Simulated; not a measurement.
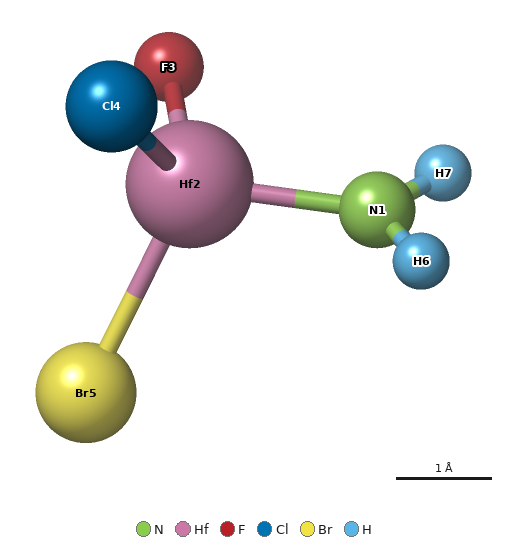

*The structure as given in the input (ball-and-stick view, seen at a tilt; atoms are numbered from 1 in the order of the input). Sticks mark near contacts.*

Bond lengths as drawn: Br–Hf 2.51 Å, Cl–Hf 2.35 Å, F–Hf 1.89 Å, Hf–N 2.00 Å and H–N 1.01 Å.

**Run report: HfNH2BrClF (charge −1), single-point calculation**

System: HfNH2BrClF, charge −1, multiplicity 2.
Method: UKS wB97M-V/def2-TZVPP.

Some settings of this run were made unusual or wrong on purpose. The geometry comes from this level: PBE0-D4/def2-TZVP. Figures and captions count atoms from 1; the log counts them from 0 in places.

The input:
```yaml
crystal:
  periodic: [false, false, false]
  atoms:
    - {symbol: N, position_ang: [-0.134060, 1.204105, 0.351073]}
    - {symbol: Hf, position_ang: [-0.021767, -0.706775, -0.223029]}
    - {symbol: F, position_ang: [-1.678389, -1.079649, -1.053109]}
    - {symbol: Cl, position_ang: [0.351024, -2.040634, 1.670999]}
    - {symbol: Br, position_ang: [1.885945, -0.975439, -1.828580]}
    - {symbol: H, position_ang: [0.556052, 1.698909, 0.900245]}
    - {symbol: H, position_ang: [-0.897505, 1.831583, 0.136600]}
basis:
  gaussian: {orbitals: def2-TZVPP, final_grid: {core_spheres: 1, valence_spheres: 1, degree: 5}}
total_charge: -1
magnetization: {spin_polarized: true, initial_magnetization: 1}
hamiltonian: {xc: {name: wB97M-V}}
output: {forces: true}
```

Launch command:
```bash
dft run in.yaml --threads 4 --pin off --events-out ev --progress --plain --max-ram 10444MiB
```

Log:
```
Functional definition: wB97M-V
  name "wB97M-V"
  cite "Mardirossian & Head-Gordon, J. Chem. Phys. 144, 214110 (2016) doi:10.1063/1.4952647"
  cite "Becke, J. Chem. Phys. 107, 8554 (1997) doi:10.1063/1.475007"
  cite "Vydrov & Van Voorhis, J. Chem. Phys. 133, 244103 (2010) doi:10.1063/1.3521275"
  # Of w^i u^j: cxij and so on, Table III.
  parameter omega = 0.3/bohr
  parameter cx = 0.15
  parameter cx01 = 1.007
  parameter cx10 = 0.259
  parameter css00 = 0.443
  parameter css04 = -1.437
  parameter css10 = -4.535
  parameter css20 = -3.390
  parameter css43 = 4.278
  parameter cos00 = 1.000
  parameter cos10 = 1.358
  parameter cos20 = 2.924
  parameter cos21 = -8.812
  parameter cos60 = -1.390
  parameter cos61 = 9.142
  parameter b = 6.0
  parameter c = 0.01
  gx(w, u) = 1 - cx + cx01*u + cx10*w
  gss(w, u) = css00 + css04*u^4 + css10*w + css20*w^2 + css43*w^4*u^3
  gos(w, u) = cos00 + cos10*w + (cos20 + cos21*u)*w^2 + (cos60 + cos61*u)*w^6
  exchange = spin_sum(e_x_unif_sr(omega)*gx(b97_w, b97_u_x)) + cx*exact_x_sr(omega) + exact_x_lr(omega)
  correlation = spin_sum(e_c_pw_mod_same_spin*gss(b97_w, b97_u_same))
      + integral(e_c_pw_mod_opposite_spin*gos(b97_w_opposite, b97_u_opposite)) + vv10(b, c)
1505 factors; their error is unknown
283 factors; integrals over basis functions are off by at most 2.9e-5 eV
mean field evaluation 1: about -88111.0905 eV, gradient 3.5e1 eV
mean field evaluation 2: about -88106.1063 eV, gradient 5.1e1 eV
mean field evaluation 4: about -88116.6509 eV, gradient 1.2e0 eV
mean field evaluation 8: about -88116.7139 eV, gradient 4.6e-1 eV
mean field evaluation 16: about -88120.1978 eV, gradient 6.3e-1 eV
mean field evaluation 32: about -88122.0332 eV, gradient 2.8e-4 eV
mean field -88122.03315564 eV, -3238.4249872105 hartree, gradient 2.1e-5 eV, S^2 0.752592; 6 other end points of the search recorded, 0 dependent functions left out
the calculation of the forces begins
reference -88122.03325156 eV, -3238.4249907355 hartree; 42, 41 occupied and 194, 195 virtual orbitals, 1505 factors
Total energy: -88122.03325156 eV, -3238.4249907355 hartree
Atom 0 at    -0.134060     1.204105     0.351073 Å, force    -2.508585    11.857899     4.801021 eV/Å
Atom 1 at    -0.021767    -0.706775    -0.223029 Å, force    10.774171    -3.520752    -7.734207 eV/Å
Atom 2 at    -1.678389    -1.079649    -1.053109 Å, force    -7.791941    -0.013411    -1.452737 eV/Å
Atom 3 at     0.351024    -2.040634     1.670999 Å, force     0.082839    -3.369356     5.578805 eV/Å
Atom 4 at     1.885945    -0.975439    -1.828580 Å, force    -0.690534     0.110356     0.999501 eV/Å
Atom 5 at     0.556052     1.698909     0.900245 Å, force    -3.779601    -2.099640    -2.971112 eV/Å
Atom 6 at    -0.897505     1.831583     0.136600 Å, force     3.913651    -2.965096     0.778730 eV/Å
Dipole moment:    -0.098773     0.287084     0.179198 e Å
```

Outcome:

```tsv
quantity	value
outcome	converged
total energy	−88122.0333 eV
⟨S²⟩	0.753
SCF solution under orbital rotations	stable
largest force (length of the vector)	13.722 eV/Å
hardware	4 threads of Arm Neoverse V1, 23 GiB of memory available, shared host
wall time	62 s (CPU time 4 min)
peak memory	1.5 GiB
```

The input was spoiled on purpose: grid. The program still converged, but the numbers can't be taken as results for the intended system.
